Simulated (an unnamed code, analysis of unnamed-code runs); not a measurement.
# V_Cl in AlClO (Pmmn), charge +1

Aim: the structure, spin and electronic states of V_Cl in AlClO (Pmmn) with charge +1. The model is a cell of 144 host atoms with 1 Cl taken out.

Program: the unnamed code. Level of theory: plane-wave PAW DFT, PBEsol; relaxation and single points of a defect supercell at fixed charge in a uniform background. Results are calculated unless marked as measured.

**1. Starting point**

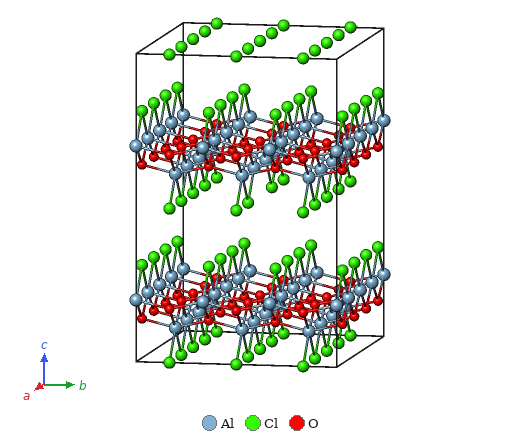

The cell as given, slightly off an axis (aluminium light blue, chlorine green, oxygen red). Bonds to atoms that aren't drawn are left out. Some periodic images of atoms are drawn too.

The cell holds 143 atoms: 48 Al, 47 Cl and 48 O. Cell: a = 12.555 Å, b = 10.914 Å, c = 16.575 Å, α = 90.0°, β = 90.0°, γ = 90.0°. It derives from AlClO (space group Pmmn). Nearest the centre at fractional (0.500, 0.667, 0.349): Al61 at 2.30 Å, Al97 at 2.30 Å, O107 at 2.89 Å, Cl63 at 3.14 Å, Cl134 at 3.14 Å, O53 at 3.20 Å, O89 at 3.20 Å, O65 at 3.20 Å. The cell carries charge +1.

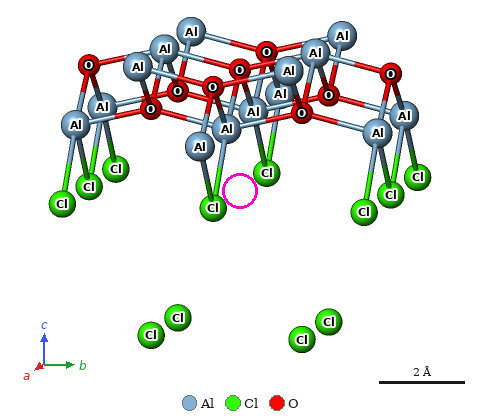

The atoms within 5 Å of the centre. A ring marks the centre wherever it is empty. Bonds to atoms that aren't drawn are left out.

Screening for the image-charge correction: ε∞ = (3.43, 2.94, 3.12), ε0 = (9.45, 5.08, 4.65), computed on the host (DFPT, PBEsol, on the LDA cell), and a cell off the functional's own equilibrium shifts the ionic part.

The cell's shortest repeat is 10.9 Å.

**2. Relaxing the atoms, PBEsol**

Random displacements of about 0.08 Å break the site symmetry at the start, so that the relaxation can reach a distorted minimum if there is one. Forces are taken at the zone centre alone. The cell holds 1 electron fewer than the neutral one, with a uniform background that keeps it neutral on the whole.

qp1.relax_smeared/input.yaml reads:

```yaml
crystal:
  lattice:
    - [3.13885122, 0.0, 0.0]
    - [0.0, 3.63786706, 0.0]
    - [0.0, 0.0, 8.28747699]
  atoms:
    - { symbol: Al, position: [0.5, 0.0, 0.90070797] }
    - { symbol: Al, position: [0.0, 0.5, 0.09929203] }
    - { symbol: Cl, position: [0.0, 0.0, 0.69836152] }
    - { symbol: Cl, position: [0.5, 0.5, 0.30163848] }
    - { symbol: O, position: [0.5, 0.5, 0.95323127] }
    - { symbol: O, position: [0.0, 0.0, 0.04676873] }
  supercell: [4, 3, 2]
  defects: [{ vacancy: 98 }]
total_charge: 1
basis:
  ecutwfc: 420
  xc_grid: 2
hamiltonian:
  xc: pbesol
kpoints:
  mp_grid: { grid: [1, 1, 1] }
scf:
  occupations: { method: fermi_dirac, width: 0.01 }
  max_iter: 60
output:
  forces: true
  charged_corrections: { epsilon: [3.43, 2.94, 3.12], static_epsilon: [9.45, 5.08, 4.65] }
relax:
  f_tol: 0.01
  max_steps: 80
  random_displacement: { amplitude: 0.08, seed: 7 }
checkpoint:
  write: "../qp1.relax_smeared.run"
  compress: false
  write_wavefunctions: true
  write_every: 100000
```

Command:

```sh
$ dft run input.yaml --threads 4 --pin off --max-ram 7536MiB --backend cpu --events-out ev --progress --plain --runs-dir out
```

Numbers of over 12 decimals in the logs are rounded to 6 here.

Output:

```text
[... repeated set-up lines and file paths are left out, and long positions are rounded to six places ...]
Engine: dft, x86_64-unknown-linux-gnu
Pseudopotentials: kind: paw
Pseudopotential: Al, paw, valence charge 3, recommended cutoff 420 eV (normal), Al.paw
Pseudopotential: Cl, paw, valence charge 7, recommended cutoff 420 eV (normal), Cl.paw
Pseudopotential: O, paw, valence charge 6, recommended cutoff 420 eV (normal), O.paw
Functional definition: PBEsol
  exchange = pbesol_x
  correlation = pbesol_c
Crystal: 143 atoms, lattice volume = 2271.178 Å³
Basis set: ecut = 420 eV, 44383 PW (Γ), exchange–correlation on 180×150×240 points (8 copies of the dense FFT grid, shifted against one another)
Bands: 523, of which v1, the nominal top of the filled ones, is band 380 counted from 1 (379 counted from 0)
Symmetry: 1 space group operations
k-points: 1
Non-local potential: Al, projectors of the file, l = 0: 2, l = 1: 2, l = 2: 1
Non-local potential: Cl, projectors of the file, l = 0: 2, l = 1: 2, l = 2: 2
Non-local potential: O, projectors of the file, l = 0: 2, l = 1: 2, l = 2: 1
PAW form: soft (Blöchl's): semilocal exchange-correlation on the pseudo side does not see the compensation charge
PAW frozen core: Al, regenerated for the run's functional, and the local potential with it (the file was generated under x = pbe(κ = 0.804, μ = 0.219515), c = pbe(β = 0.066725))
PAW frozen core: Cl, regenerated for the run's functional, and the local potential with it (the file was generated under x = pbe(κ = 0.804, μ = 0.219515), c = pbe(β = 0.066725))
PAW frozen core: O, regenerated for the run's functional, and the local potential with it (the file was generated under x = pbe(κ = 0.804, μ = 0.219515), c = pbe(β = 0.066725))
PAW one-centre angular grid: Al, 110 points (default); XC on 64 Gauss nodes
PAW one-centre angular grid: Cl, 110 points (default); XC on 64 Gauss nodes
PAW one-centre angular grid: O, 110 points (default); XC on 64 Gauss nodes
Initial density: superposition of atomic densities (neutral atoms scaled as one to the charged cell's electrons: chi_scale 0, normalization atom), corrected by the library's trained network
Initial wavefunctions: pseudopotential atomic-orbital guess
Functional: x = pbesol(κ = 0.804, μ = 0.123457), c = pbesol(β = 0.046)
SCF iter   1: F=—  HF=-102175.923414 eV  |F-HF|=—  |Δ(HF+E_count)|=         —  Δρ=7.48e-3  dr2=2.08e0  ethr=1.77e-3  ⟨swp⟩=7.0  Hψ=2556  notcnv=0  defer=60
preconditioner: auto → Resta (q_TF=auto, 2.273 Å⁻¹)  ε∞=3.2  [insulator: Δε(μ)=2.916 eV  Ē_g=14.376 eV  σ=0.010 eV  W_gap=1.00  n_scr=432 (ndim 8)  ℏωp=21.5 eV  f_vac=0.114  D(μ)=0.00/eV (n_scr^D=0)  ε∞_Penn≈3.2]
SCF iter   2: F=—  HF=-102175.380111 eV  |F-HF|=—  |Δ(HF+E_count)|=   5.43e-1  Δρ=2.25e-3  dr2=3.81e-1  ethr=2.74e-4  ⟨swp⟩=3.0  Hψ=893  notcnv=0  defer=138
SCF iter   3: F=—  HF=-102175.291105 eV  |F-HF|=—  |Δ(HF+E_count)|=   8.90e-2  Δρ=1.24e-3  dr2=9.41e-2  ethr=5.01e-5  ⟨swp⟩=3.0  Hψ=680  notcnv=0  defer=138
SCF iter   4: F=—  HF=-102175.271066 eV  |F-HF|=—  |Δ(HF+E_count)|=   2.00e-2  Δρ=5.64e-4  dr2=1.53e-2  ethr=1.24e-5  ⟨swp⟩=4.0  Hψ=780  notcnv=0  defer=138
SCF iter   5: F=—  HF=-102175.272168 eV  |F-HF|=—  |Δ(HF+E_count)|=   1.10e-3  Δρ=2.68e-4  dr2=2.10e-3  ethr=2.02e-6  ⟨swp⟩=4.0  Hψ=990  notcnv=0  defer=138
SCF iter   6: F=—  HF=-102175.275034 eV  |F-HF|=—  |Δ(HF+E_count)|=   2.87e-3  Δρ=2.05e-4  dr2=9.42e-4  ethr=2.76e-7  ⟨swp⟩=3.0  Hψ=976  notcnv=0  defer=138
SCF iter   7: F=—  HF=-102175.275238 eV  |F-HF|=—  |Δ(HF+E_count)|=   2.05e-4  Δρ=4.52e-5  dr2=5.13e-5  ethr=1.24e-7  ⟨swp⟩=3.0  Hψ=770  notcnv=0  defer=138
SCF iter   8: F=—  HF=-102175.275328 eV  |F-HF|=—  |Δ(HF+E_count)|=   8.92e-5  Δρ=3.01e-5  dr2=1.77e-5  ethr=6.75e-9  ⟨swp⟩=3.0  Hψ=871  notcnv=0  defer=138
SCF iter   9: F=-102175.275334 eV  HF=-102175.275332 eV  |F-HF|=1.95e-6  |Δ(HF+E_count)|=   4.31e-6  Δρ=7.36e-6  dr2=1.40e-6  ethr=3.29e-10  ⟨swp⟩=3.0  Hψ=1892  notcnv=0
SCF 1 converged in 9 iterations: F = -102175.275334 eV  dr2 = 1.40e-6
  greatest PAW one-centre occupation: 0.908 electrons in one spin orbital (limit 2), on the Cl atom at site 32 (counted from 0), in its partial waves of l = 0
relax step   1: F+E_penalty+E_count = -102175.27533397 eV  Δ(F+E_penalty+E_count) = +0.000e0 eV  max|allowed force component| = 3.019e0 eV/Å  Δτ_max = 0.0000 Å  (9 SCF iters, dr2 threshold 2.50e-6 eV, accepted)
[... the SCF cycles and remarks between the steps are left out from here to the last step ...]
relax step   2: F+E_penalty+E_count = -102179.96360117 eV  Δ(F+E_penalty+E_count) = -4.688e0 eV  max|allowed force component| = 1.660e0 eV/Å  Δτ_max = 0.1616 Å  (7 SCF iters, dr2 threshold 1.00e-4 eV, accepted)
relax step   3: F+E_penalty+E_count = -102181.99428029 eV  Δ(F+E_penalty+E_count) = -2.031e0 eV  max|allowed force component| = 2.593e-1 eV/Å  Δτ_max = 0.2000 Å  (7 SCF iters, dr2 threshold 1.00e-4 eV, accepted)
relax step   4: F+E_penalty+E_count = -102182.05438365 eV  Δ(F+E_penalty+E_count) = -6.010e-2 eV  max|allowed force component| = 8.241e-2 eV/Å  Δτ_max = 0.0440 Å  (6 SCF iters, dr2 threshold 4.20e-6 eV, accepted)
relax step   5: F+E_penalty+E_count = -102182.06266975 eV  Δ(F+E_penalty+E_count) = -8.286e-3 eV  max|allowed force component| = 2.432e-2 eV/Å  Δτ_max = 0.0239 Å  (8 SCF iters, dr2 threshold 4.24e-7 eV, accepted)
relax step   6: F+E_penalty+E_count = -102182.06668653 eV  Δ(F+E_penalty+E_count) = -4.017e-3 eV  max|allowed force component| = 2.570e-2 eV/Å  Δτ_max = 0.0279 Å  (8 SCF iters, accepted)
relax step   7: F+E_penalty+E_count = -102182.06846003 eV  Δ(F+E_penalty+E_count) = -1.773e-3 eV  max|allowed force component| = 2.230e-2 eV/Å  Δτ_max = 0.0253 Å  (8 SCF iters, accepted)
relax step   8: F+E_penalty+E_count = -102182.06873608 eV  Δ(F+E_penalty+E_count) = -2.761e-4 eV  max|allowed force component| = 7.055e-3 eV/Å  Δτ_max = 0.0091 Å  (6 SCF iters, dr2 threshold 3.74e-7 eV, accepted)
iter 1 solved again at ethr=3.96e-11 eV; its pass at ethr=3.10e-3 eV (dr2=3.01e-7 eV) is discarded
SCF iter   1: F=—  HF=-102182.068994 eV  |F-HF|=—  |Δ(HF+E_count)|=         —  Δρ=4.51e-6  dr2=3.54e-7  ethr=3.96e-11  ⟨swp⟩=2.0  Hψ=1821  notcnv=0  defer=136
SCF iter   2: F=—  HF=-102182.068736 eV  |F-HF|=—  |Δ(HF+E_count)|=   2.58e-4  Δρ=3.46e-6  dr2=2.35e-7  ethr=3.96e-11  ⟨swp⟩=3.0  Hψ=1040  notcnv=0  defer=136
SCF iter   3: F=-102182.068736 eV  HF=-102182.068736 eV  |F-HF|=7.27e-8  |Δ(HF+E_count)|=   1.62e-8  Δρ=1.76e-6  dr2=7.99e-8  ethr=1.32e-11  ⟨swp⟩=3.0  Hψ=1522  notcnv=0
SCF 9 converged in 3 iterations: F = -102182.068736 eV  dr2 = 7.99e-8
relax step   9: F+E_penalty+E_count = -102182.06873612 eV  Δ(F+E_penalty+E_count) = -3.673e-8 eV  max|allowed force component| = 7.075e-3 eV/Å  Δτ_max = 0.0000 Å  (3 SCF iters, accepted)
NSCF: frozen V_eff on 1 k-points
the band table was solved once a step of the walk had ended and its energy, with any forces and stress, was formed, with the checks that follow a solve (2446 applications of the Hamiltonian). They found nothing against the state; [...]
SCF converged after 3 iterations
Free energy (F): -102182.068736 eV
Harris-Foulkes:  -102182.068736 eV  (|F-HF|=7.27e-8)
Internal energy: -102182.068736 eV  (E = F + TS)
E sigma→0 (E₀):  -102182.068736 eV
Fermi energy:    5.437603 eV
--- Per-component energies (eV) ---
  E_band       = -2141.729993
  E_kinetic    = 17388.833879
  E_local      = -48368.272693  (includes V_loc(G=0)·N_el)
  E_nonlocal   = 4110.886132
  E_hartree    = 19110.819402
  E_xc         = -10457.435757
  E_vxc        = -11712.646170  (∫ρ·V_xc dr)
  E_paw        = -59322.520837  (= ΣΔE_a)
  E_vpaw       = -1782.300432  (= ΣTr[D̂ρ^β])
  E_aug_tail   = 0.123881  (compensation charges beyond the density's cutoff)
  E_ewald      = -24650.801544
  E_core_change = 6.298802  (= ΣΔE_core)
  E_smearing   = -0.000000  (= −TS)
  E_closure    = 0.000000  (closes the sum)
  E_deformation_potential = 11.912160  (in the stress; not in F)
  Σ components = -102182.068736   (vs F -102182.068736, Δ=0.00e0)
--- Forces (eV/Å), atoms counted from 1 ---
  atom   1  Al    -0.00050483     0.00288100    -0.00150643
  atom   2  Al     0.00054215    -0.00048430    -0.00048387
  [... 50 atoms left out ...]
  atom  53  O     -0.00083540     0.00170532    -0.00062658
  [... 7 atoms left out ...]
  atom  61  Al     0.00421068    -0.00045820     0.00707348
  [... 1 atom left out ...]
  atom  63  Cl    -0.00330421    -0.00004414     0.00073054
  [... 1 atom left out ...]
  atom  65  O      0.00116329    -0.00191868    -0.00122656
  [... 21 atoms left out ...]
  atom  87  Cl     0.00044103     0.00039267     0.00110432
  [... 1 atom left out ...]
  atom  89  O      0.00118735     0.00208489     0.00074566
  [... 7 atoms left out ...]
  atom  97  Al    -0.00329164     0.00039295     0.00476368
  [... 2 atoms left out ...]
  atom 100  O     -0.00072541    -0.00203394    -0.00151541
  [... 6 atoms left out ...]
  atom 107  O      0.00000171    -0.00074653     0.00010195
  [... 26 atoms left out ...]
  atom 134  Cl     0.00160845    -0.00008333     0.00093785
  [... 9 atoms left out ...]
  max |Σ_I F_I| component: 2.88e-4 eV/Å
--- Charged-cell corrections in eV (Makov–Payne, q = +1.000 e, ε = [9.450, 5.080, 4.650]) ---
  F (periodic)     = -102182.068736  (uncorrected; the corrections below are reported, never added to it)
  E_corr1          = +0.224475  (monopole, q²α_M/2ε̄L, of the cell on which ε is isotropic)
  F Makov-Payne    = -102181.844261  (F + E_corr1; no measured alignment; for a localised charge, not one spread in a band: unchecked)
  no potential alignment in this run, which stands beside a crystal: run the host's input off dft write-host-input, and read the two finished runs by dft place-levels (neither reads a slab, a wire or a sheet, whose cell leaves a vacuum)
--- Band table (eV) ---
  k-point 0: bands = ["-16.4250", "-15.9780", "-15.9716", "-15.7435", [... 515 left out ...] "13.4108", "13.4371", "13.4519", "13.4811"]
--- Relaxed structure (9 steps of the walk, 9 accepted, 0 SCFs on fresh bases) ---
  F+E_penalty+E_count = -102182.06873612 eV   max|allowed force component| = 7.075e-3 eV/Å
  atoms:
    - { symbol: Al, position: [0.124604, 0.000498, 0.449315] }
    - { symbol: Al, position: [4.8123386072946975e-5, 0.166833, 0.049757] }
    [... 50 atoms left out ...]
    - { symbol: O, position: [0.373688, 0.500545, 0.476869] }
    [... 7 atoms left out ...]
    - { symbol: Al, position: [0.364175, 0.666732, 0.460607] }
    [... 1 atom left out ...]
    - { symbol: Cl, position: [0.264225, 0.666738, 0.350317] }
    [... 1 atom left out ...]
    - { symbol: O, position: [0.373640, 0.832917, 0.476894] }
    [... 21 atoms left out ...]
    - { symbol: Cl, position: [0.500153, 0.341039, 0.348475] }
    [... 1 atom left out ...]
    - { symbol: O, position: [0.626624, 0.500541, 0.476852] }
    [... 7 atoms left out ...]
    - { symbol: Al, position: [0.636141, 0.666725, 0.460620] }
    [... 2 atoms left out ...]
    - { symbol: O, position: [0.626674, 0.832914, 0.476890] }
    [... 6 atoms left out ...]
    - { symbol: O, position: [0.500158, 0.666750, 0.511470] }
    [... 26 atoms left out ...]
    - { symbol: Cl, position: [0.736141, 0.666742, 0.350327] }
    [... 9 atoms left out ...]
```

The job ended after 1.9 min (4 threads of Intel Xeon 6975P-C (Granite Rapids), shared host; peak memory 3.5 GiB).

The steps of the relaxation:

| step | energy less that of the first step (eV) | largest force component (eV/Å) |
| --- | --- | --- |
| 1 | 0.0000 | 3.0192 |
| 2 | -4.6883 | 1.6598 |
| 3 | -6.7189 | 0.2593 |
| 4 | -6.7790 | 0.0824 |
| 5 | -6.7873 | 0.0243 |
| 6 | -6.7914 | 0.0257 |
| 7 | -6.7931 | 0.0223 |
| 8 | -6.7934 | 0.0071 |
| 9 | -6.7934 | 0.0071 |

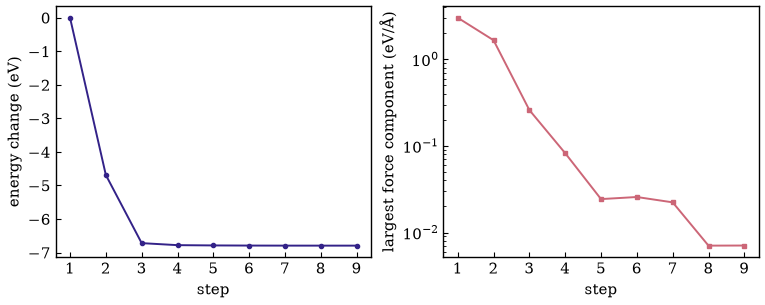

Energy and largest force along the relaxation.

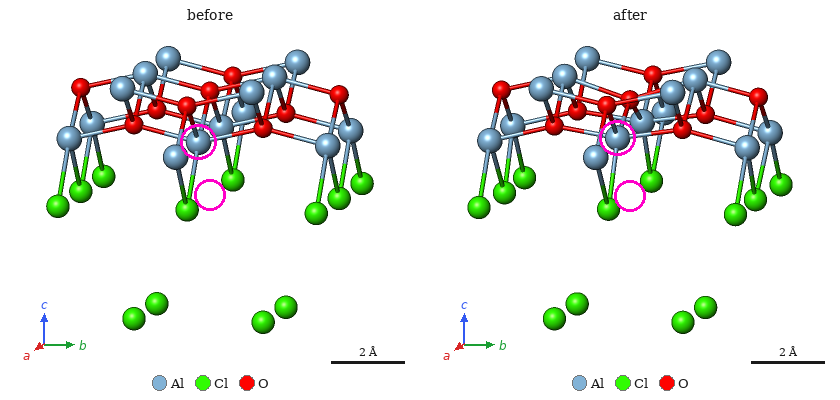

Before and after: the atoms that start within 5 Å of the centre. Al97, which moves most, is ringed if it is among them. A ring with no atom in it marks the empty centre. Bonds to atoms that aren't drawn are left out.

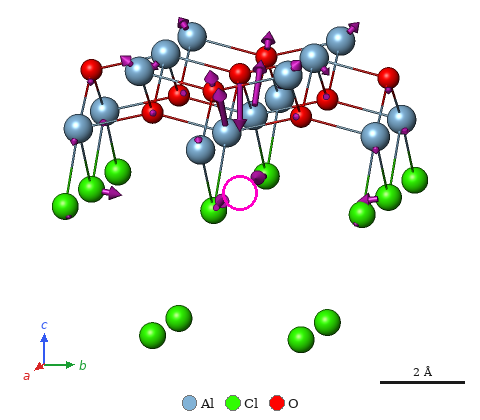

Displacements in the relaxation from the typed sites near the centre, exaggerated, the mean shift taken out; the longest in the cell stands for 0.22 Å. A ring marks the centre wherever it is empty. Bonds to atoms that aren't drawn are left out.

The atoms that moved most (Å, from the sites as typed, ahead of the random displacement, the mean shift of all atoms taken out):

```
 atom      dx      dy      dz  length
 Al97   0.139  -0.001   0.168   0.218
 Al61  -0.137  -0.001   0.168   0.217
 O107   0.001   0.000  -0.200   0.200
 Cl63   0.177   0.000   0.017   0.178
Cl134  -0.175   0.000   0.017   0.176
 Cl75   0.001  -0.086  -0.014   0.087
 Cl87   0.001   0.083  -0.014   0.084
 O143   0.049  -0.001   0.068   0.084
```

The largest force component ends at 0.0071 eV/Å, within the tolerance of 0.01 eV/Å. The energy fell by 6.79 eV, counted from the randomly displaced start.

The atoms nearest to the centre after the run:

```csv
atom,distance (Å)
Al61,2.514
Al97,2.517
O107,2.690
Cl63,2.960
Cl134,2.965
O53,3.206
O65,3.208
O89,3.208
O100,3.210
```

(Continued in part 2 of 2.)

[Logs are printed without paths, hosts, clocks, repeated set-up lines and the standing remarks that a program may print on its own settings, such as how far it seeks lower states.]

[Hosts, paths, dates, database ids (printed as entryN), source tags and the programs' standing remarks are cut or masked in the printed files.]

[A defect's name tells the site on which it was built; relaxed atoms can leave that site.]

[For some hosts the program warned that the k-mesh of the response run may be too coarse for force constants and the static dielectric constant; such warnings are not shown here.]
